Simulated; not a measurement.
# SeF4: single points with varied inputs

How do the results and run time of SeF4 respond when the settings are drawn wide?

Computed with an electronic-structure code, Gaussian basis. Level: the settings change from run to run.

## Step 1: The molecule

An earlier r2SCAN-D4/def2-SVP relaxation fixed the geometry.

5 atoms, charge 0, spin multiplicity 1.

Atoms are counted from 1 here; the program's logs count them from 0.

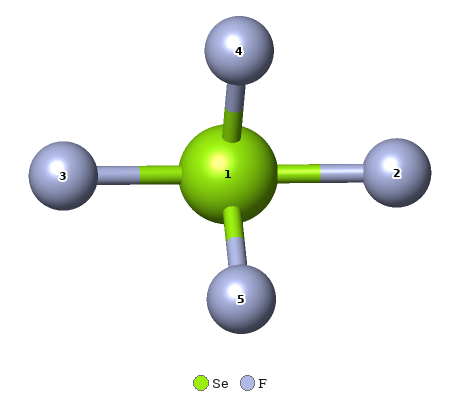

The structure; selenium green, fluorine light blue; atoms are numbered from 1 in the order of the file.

## Step 2: HSE06/def2-TZVPP

The input, in.yaml:

```yaml
crystal:
  periodic: [false, false, false]
  atoms:
    - {symbol: Se, position_ang: [-0.308702, -0.405807, -0.006902]}
    - {symbol: F, position_ang: [-0.231834, -0.285951, 1.777378]}
    - {symbol: F, position_ang: [-0.184428, -0.261342, -1.786686]}
    - {symbol: F, position_ang: [1.413320, -0.322943, 0.016565]}
    - {symbol: F, position_ang: [-0.688356, 1.276043, -0.000354]}
basis:
  gaussian: {orbitals: def2-TZVPP}
hamiltonian: {xc: {name: HSE06}}
scf: {omitted_lower_state_checks: [starts]}
output: {forces: true}
```

Started as:

```console
dft run in.yaml --threads 4 --pin off --events-out ev --progress --plain --max-ram 3916MiB
```

The log of the run (excerpt; [...] marks lines left out):

```text
Functional definition: HSE06
  name "HSE06"
  cite "Heyd, Scuseria & Ernzerhof, J. Chem. Phys. 118, 8207 (2003) doi:10.1063/1.1564060"
  cite "Krukau, Vydrov, Izmaylov & Scuseria, J. Chem. Phys. 125, 224106 (2006) doi:10.1063/1.2404663"
  cite "Heyd & Scuseria, J. Chem. Phys. 120, 7274 (2004) doi:10.1063/1.1668634"
  cite "Ernzerhof & Perdew, J. Chem. Phys. 109, 3313 (1998) doi:10.1063/1.476928"
  cite "Perdew, Burke & Ernzerhof, Phys. Rev. Lett. 77, 3865 (1996) doi:10.1103/PhysRevLett.77.3865"
  parent pbe
[...]
  # The whole range is PBE's own exchange, as in plane waves. The composition of these papers is wPBEh.
[...]
1036 factors; their error is unknown
65 factors; integrals over basis functions are off by at most 2.6e-7 eV
[...]
mean field -76202.86563724 eV, -2800.4036600110 hartree, gradient 8.7e-6 eV, S^2 0.000000; 0 other end points of the search recorded, 0 dependent functions left out
[...]
reference -76202.86565765 eV, -2800.4036607612 hartree; 35, 35 occupied and 137, 137 virtual orbitals, 1036 factors
Total energy: -76202.86565765 eV, -2800.4036607612 hartree
Atom 0 at    -0.308702    -0.405807    -0.006902 Å, force     0.804867     1.058052     0.017818 eV/Å
Atom 1 at    -0.231834    -0.285951     1.777378 Å, force     0.009753     0.008090    -0.464014 eV/Å
Atom 2 at    -0.184428    -0.261342    -1.786686 Å, force    -0.002634     0.001594     0.464209 eV/Å
Atom 3 at     1.413320    -0.322943     0.016565 Å, force    -1.028861    -0.059907    -0.014034 eV/Å
Atom 4 at    -0.688356     1.276043    -0.000354 Å, force     0.216875    -1.007828    -0.003979 eV/Å
Dipole moment:    -0.242050    -0.318182    -0.005402 e Å
Checks for a lower state left out: starts
```

Wall time 1.8 s (4 threads of Arm Neoverse V2, shared host).

Largest force 1.330 eV/Å, dipole 1.92 D.

## Step 3: CCSD(T)/6-31G

Options: charge +1, multiplicity 2, restricted open-shell orbitals, atoms shaken by 0.15 Å, density fitting with cc-pVTZ-jkfit, finite nuclei.

The input, in.yaml:

```yaml
crystal:
  periodic: [false, false, false]
  atoms:
    - {symbol: Se, position_ang: [-0.102728, -0.441912, -0.203940]}
    - {symbol: F, position_ang: [-0.276334, -0.282856, 1.732059]}
    - {symbol: F, position_ang: [0.094456, -0.285109, -1.882556]}
    - {symbol: F, position_ang: [1.268833, -0.251795, 0.204196]}
    - {symbol: F, position_ang: [-0.934735, 1.101247, 0.198083]}
basis:
  gaussian: {orbitals: 6-31G, fitting: {mean_field: cc-pVTZ-jkfit}, nuclear_model: gaussian}
total_charge: 1
magnetization: {spin_polarized: false, initial_magnetization: 1}
hamiltonian: {xc: {name: HF}}
correlation: {method: ccsd_t}
scf: {omitted_lower_state_checks: [starts]}
```

Launched as before.

The log of the run (excerpt; [...] marks lines left out):

```text
Functional definition: HF
  name "HF"
  cite "Fock, Z. Phys. 61, 126 (1930) doi:10.1007/BF01340294"
  parent pbe
[...]
523 factors; integrals over basis functions are off by at most 3.5e-2 eV
[...]
mean field -76095.47379733 eV, -2796.4570826871 hartree, gradient 2.9e-6 eV, S^2 0.750000; 1 other end points of the search recorded, 0 dependent functions left out
[...]
determinant -76095.47379733 eV, -2796.4570826871 hartree, with singles and doubles -76113.83790228 eV, -2797.1319510966 hartree
determinant -76095.39443916 eV, -2796.4541663284 hartree, with singles and doubles -76113.74303973 eV, -2797.1284649622 hartree
determinant -76095.47379733 eV, -2796.4570826871 hartree, with singles and doubles -76113.85493379 eV, -2797.1325769930 hartree
determinant -76095.39443916 eV, -2796.4541663284 hartree, with singles and doubles -76113.83967913 eV, -2797.1320163944 hartree
13 core orbitals not correlated: weight in the atoms' cores, before any rotation towards them, 1.000 or more for the frozen orbitals, at most 0.000 for the correlated occupied ones
reference -76095.47379733 eV, -2796.4570826871 hartree; 22, 21 occupied and 30, 31 virtual orbitals, 523 factors
second order -18.53410803 eV of doubles, -0.01692284 eV of singles
cycle   1  -18.38113547 eV  change    9.9e-7 eV  update   6.7e-6
perturbative correction -0.36984997 eV, -0.0135917357 hartree
Total energy: -76114.22478277 eV, -2797.1461686922 hartree
Checks for a lower state left out: starts
```

Wall time 17 s (4 threads of Arm Neoverse V2, shared host).

T1 0.032.

## Step 4: B2PLYP/def2-mTZVP

This run has charge +1, multiplicity 2.

The input, in.yaml:

```yaml
crystal:
  periodic: [false, false, false]
  atoms:
    - {symbol: Se, position_ang: [-0.308702, -0.405807, -0.006902]}
    - {symbol: F, position_ang: [-0.231834, -0.285951, 1.777378]}
    - {symbol: F, position_ang: [-0.184428, -0.261342, -1.786686]}
    - {symbol: F, position_ang: [1.413320, -0.322943, 0.016565]}
    - {symbol: F, position_ang: [-0.688356, 1.276043, -0.000354]}
basis:
  gaussian: {orbitals: def2-mTZVP}
total_charge: 1
magnetization: {spin_polarized: true, initial_magnetization: 1}
hamiltonian: {xc: {name: B2PLYP}}
output: {forces: true}
```

The command is unchanged.

The log of the run (excerpt; [...] marks lines left out):

```text
Functional definition: B2PLYP
  name "B2PLYP"
  cite "Grimme, J. Chem. Phys. 124, 034108 (2006) doi:10.1063/1.2148954"
  cite "Becke, Phys. Rev. A 38, 3098 (1988) doi:10.1103/PhysRevA.38.3098"
  cite "Lee, Yang & Parr, Phys. Rev. B 37, 785 (1988) doi:10.1103/PhysRevB.37.785"
[...]
910 factors; integrals over basis functions are off by at most 7.4e-4 eV
[...]
mean field -76180.00914693 eV, -2799.5636994848 hartree, gradient 4.6e-6 eV, S^2 0.797724; 2 other end points of the search recorded, 0 dependent functions left out
13 core orbitals not correlated: weight in the atoms' cores, before any rotation towards them, 1.000 or more for the frozen orbitals, at most 0.000 for the correlated occupied ones
reference -76180.00925358 eV, -2799.5637034042 hartree; 22, 21 occupied and 77, 78 virtual orbitals, 910 factors
second order -34.54967762 eV of doubles, -0.00000000 eV of singles
[...]
Total energy: -76189.33766654 eV, -2799.9065162574 hartree
Atom 0 at    -0.308702    -0.405807    -0.006902 Å, force     3.219646     4.232470     0.071932 eV/Å
Atom 1 at    -0.231834    -0.285951     1.777378 Å, force    -0.751977    -0.997808    -0.911570 eV/Å
Atom 2 at    -0.184428    -0.261342    -1.786686 Å, force    -0.775799    -1.010231     0.877341 eV/Å
Atom 3 at     1.413320    -0.322943     0.016565 Å, force    -1.648245    -0.501707    -0.025324 eV/Å
Atom 4 at    -0.688356     1.276043    -0.000354 Å, force    -0.043625    -1.722725    -0.012379 eV/Å
Dipole moment:    -0.346100    -0.454966    -0.007736 e Å
```

It took 8 s on 4 threads of Arm Neoverse V2, shared host.

Largest force 5.318 eV/Å, ⟨S²⟩ 0.798.

## Step 5: wB97M-V/def2-TZVPP

Options: atoms shaken by 0.03 Å, the search for lower states set to full.

The input, in.yaml:

```yaml
crystal:
  periodic: [false, false, false]
  atoms:
    - {symbol: Se, position_ang: [-0.324871, -0.373181, 0.037377]}
    - {symbol: F, position_ang: [-0.245322, -0.280145, 1.794728]}
    - {symbol: F, position_ang: [-0.148162, -0.236997, -1.766486]}
    - {symbol: F, position_ang: [1.424525, -0.363992, 0.004013]}
    - {symbol: F, position_ang: [-0.685869, 1.298458, -0.032285]}
basis:
  gaussian: {orbitals: def2-TZVPP}
hamiltonian: {xc: {name: wB97M-V}}
scf: {lower_state_search: full}
```

The command is unchanged.

The log of the run (excerpt; [...] marks lines left out):

```text
Functional definition: wB97M-V
  name "wB97M-V"
  cite "Mardirossian & Head-Gordon, J. Chem. Phys. 144, 214110 (2016) doi:10.1063/1.4952647"
  cite "Becke, J. Chem. Phys. 107, 8554 (1997) doi:10.1063/1.475007"
  cite "Vydrov & Van Voorhis, J. Chem. Phys. 133, 244103 (2010) doi:10.1063/1.3521275"
  # Of w^i u^j: cxij and so on, Table III.
[...]
  gx(w, u) = 1 - cx + cx01*u + cx10*w
  gss(w, u) = css00 + css04*u^4 + css10*w + css20*w^2 + css43*w^4*u^3
  gos(w, u) = cos00 + cos10*w + (cos20 + cos21*u)*w^2 + (cos60 + cos61*u)*w^6
[...]
      + integral(e_c_pw_mod_opposite_spin*gos(b97_w_opposite, b97_u_opposite)) + vv10(b, c)
1019 factors; their error is unknown
166 factors; integrals over basis functions are off by at most 4.7e-6 eV
[...]
mean field -76215.02162531 eV, -2800.8503843329 hartree, gradient 2.4e-5 eV, S^2 0.000000; 0 other end points of the search recorded, 0 dependent functions left out
reference -76215.02165104 eV, -2800.8503852787 hartree; 35, 35 occupied and 137, 137 virtual orbitals, 1019 factors
Total energy: -76215.02165104 eV, -2800.8503852787 hartree
```

Run time: 4 s. Hardware: 4 threads of Arm Neoverse V2, shared host.

## Step 6: All runs side by side

| level | charge | multiplicity | geometry | functions | energy (eV) | time |
| --- | --- | --- | --- | --- | --- | --- |
| HSE06/def2-TZVPP | 0 | 1 | relaxed | 172 | -76202.866 | 1.8 s |
| CCSD(T)/6-31G | 1 | 2 | shaken | 65 | -76114.225 | 17 s |
| B2PLYP/def2-mTZVP | 1 | 2 | relaxed | 112 | -76189.338 | 8 s |
| wB97M-V/def2-TZVPP | 0 | 1 | shaken | 172 | -76215.022 | 4 s |

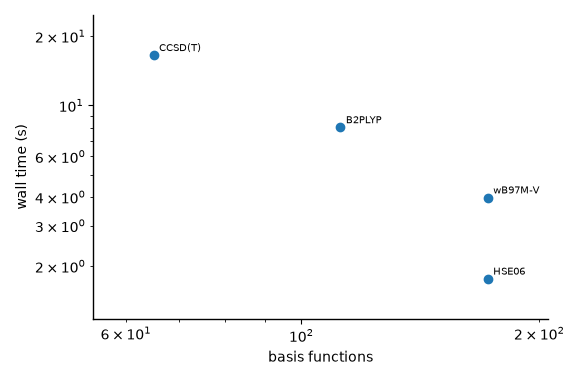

Wall time against the number of basis functions (shared host).

## Step 7: Summary of results

| quantity | value |
| --- | --- |
| runs | 4 |
| quickest | HSE06/def2-TZVPP, 1.8 s |
| slowest | CCSD(T)/6-31G, 17 s |

**Reading.** The runs differ in state or geometry as well as level, so their energies can't be set against each other. Run time spans a factor of 9, from HSE06/def2-TZVPP to CCSD(T)/6-31G. The jobs differ in tasks and options as well as level. At the r2SCAN-D4/def2-SVP geometry and in the same state, the sound runs without point charges leave forces up to 1.33 eV/Å (HSE06/def2-TZVPP).
